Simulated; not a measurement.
# BAs (F-43m): densities of the highest filled and lowest empty bands, by script

Aim: densities of the highest filled and lowest empty bands, for BAs (F-43m), run from a script.

Program: an electronic-structure code, driven from Python. Level of theory: DFT r2SCAN+D4, plane waves, norm-conserving potentials. These are calculated values, not measurements.

**What was measured.**

“Basic Physical Properties of Cubic Boron Arsenide”, 2019, arxiv:1911.11281 reports, for a bulk crystal of BAs at 300 K: band gap 1.82 eV (indirect).

How close the calculation comes is told below.

### 1 Starting point

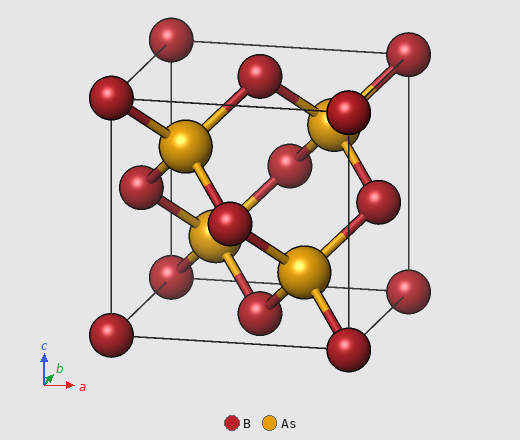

The structure that the script starts from, seen slightly off an axis (boron red, arsenic amber). The cell is the conventional one. Atoms on cell faces are repeated.

The script holds or builds the structure itself.

### 2 The code

run_partial.py

```python
import itertools

import dft as az
import numpy as np

K_DENSITY = 1.9
FUNCTIONAL = 'r2SCAN'
DISPERSION = 'D4'
TOLERANCE = 1e-06
MAX_SCF = 60
N_EMPTY = 8
SMEARING = 'fixed'

xtal = (
    az.Lattice.of((0.0, 2.3885, 2.3885), (2.3885, 0.0, 2.3885), (2.3885, 2.3885, 0.0))
    .atom('B', (0.0, 0.0, 0.0))
    .atom('As', (0.25, 0.25, 0.25))
)

setup = (
    xtal.calculation()
    .kpoints(density=K_DENSITY)
    .functional(FUNCTIONAL, dispersion=DISPERSION)
    .scf(tolerance=TOLERANCE, max_iterations=MAX_SCF, extra_bands=N_EMPTY)
    .pseudopotentials('nc')
    .occupations(SMEARING)
    .band_densities([('v1', 'v1'), ('c1', 'c1')])
)
session = setup.session()
planned = session.plan(threads=1)
res = planned.execute()
summary = res.report
cell = np.asarray(res.lattice.cell_ang)
for names, window in zip([('v1', 'v1'), ('c1', 'c1')], res.band_densities().windows):
    density = window.outcome.density
    rho = density.channels[0].density_e_per_ang3
    axes = density.fft_grid_basis @ cell
    points = np.stack(np.meshgrid(*(np.arange(n) / n for n in rho.shape), indexing='ij'), axis=-1)
    print('bands', names, 'electrons', np.round(window.outcome.n_electrons, 3), 'peak', round(float(rho.max()), 3), 'e/A^3')
    for index, site in enumerate(res.lattice.sites):
        offset = points - np.asarray(site.position_ang) @ np.linalg.inv(axes)
        offset -= np.round(offset)
        distance = np.min([np.linalg.norm((offset + image) @ axes, axis=-1) for image in itertools.product((-1, 0, 1), repeat=3)], axis=0)
        print(f'   {index} {site.symbol:2s} {100 * rho[distance < 1.2].sum() / rho.sum():5.1f} % within 1.2 A')
```

### 3 Launch

Launch:

```sh
> python run_partial.py
```

The program printed:

```text
DeckWarning: basis.ecutwfc = 1230 eV, auto-derived from the records' recommended cutoffs: set by As (normal level)
bands ('v1', 'v1') electrons [2.] peak 0.239 e/A^3
   0 B   45.8 % within 1.2 A
   1 As  40.1 % within 1.2 A
bands ('c1', 'c1') electrons [2.] peak 0.237 e/A^3
   0 B   37.9 % within 1.2 A
   1 As  27.2 % within 1.2 A
```

(Warnings from the package without file and line.)

It took 4.6 s on 1 thread of Arm Neoverse V1, shared host; peak memory 0.36 GiB.

Lines on the test bed's own set-up are left out of the output.

### 4 Size and end state of the run

From the engine's report, whether the script printed it or not:

| item | value |
| --- | --- |
| SCF cycles in all | 7 |
| k-points solved | 10 |
| plane waves | 2685 |
| bands | 17 |
| valence electrons | 18 |
| free energy (eV) | -2786.43076 |
| Fermi level (eV) | 11.191 |
| lowest empty less highest filled level on the mesh, by band count (eV) | 1.359 |

### 5 Summary of results

```
                               quantity                               value
                            free energy  -2786.4308 eV (-1393.2154 eV/atom)
                        gap on the mesh                             1.36 eV
density of bands v1: largest share near                            B (46 %)
density of bands c1: largest share near                            B (38 %)
```

On the mesh the gap is 1.36 eV; the true edges may lie between its points. Measured gap of BAs: 1.82 eV (indirect; 300 K; “Basic Physical Properties of Cubic Boron Arsenide”, 2019, arxiv:1911.11281). This calculation gives 1.36 eV (-25.3 %). Semilocal functionals underestimate gaps, which is the main cause of such a shortfall; excitons and temperature, left out, lower measured gaps and so can't explain it. Caveats:
- Such functionals run on norm-conserving files made under PBE, which can move pressures by some GPa.
- The k-point mesh is coarse, and energy and stress weren't tested for convergence.
- The windows are summed over all k-points with every state counted as full, the empty ones too; where a window cuts a degenerate level its bands share the weight. Spheres that overlap count density twice, so shares are no populations.
